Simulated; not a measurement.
# Relaxation around Ta on the Li site in LiTaF₆

Ta on the Li site in LiTaF₆, a crystal with space group R3̄: charge state +2, in a supercell of 64 atoms. The atoms were relaxed with PBEsol.

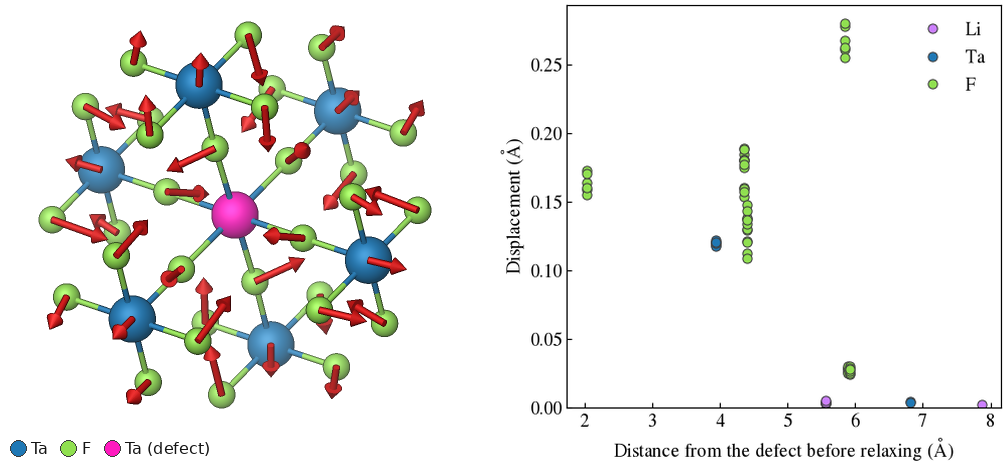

Left: the surroundings of the defect before relaxing, with arrows 8 times as long as the displacements. Right: how far each other atom moves.

The nearest neighbours of the Ta atom are six F. Their distance from it shrinks from 2.03 to 2.01 Å on average. Most of their motion is sideways. The largest displacement of another atom is 0.28 Å; beyond 5.6 Å, half the shortest distance between a defect and its periodic image, no atom moves by more than 0.28 Å.

Run time: 5.5 min on 4 threads of Arm Neoverse V2, shared host (relaxation of atoms, PBEsol, Li7Ta9F48, 64 atoms, charge +2, k-mesh 1×1×1, cutoff 420 eV).
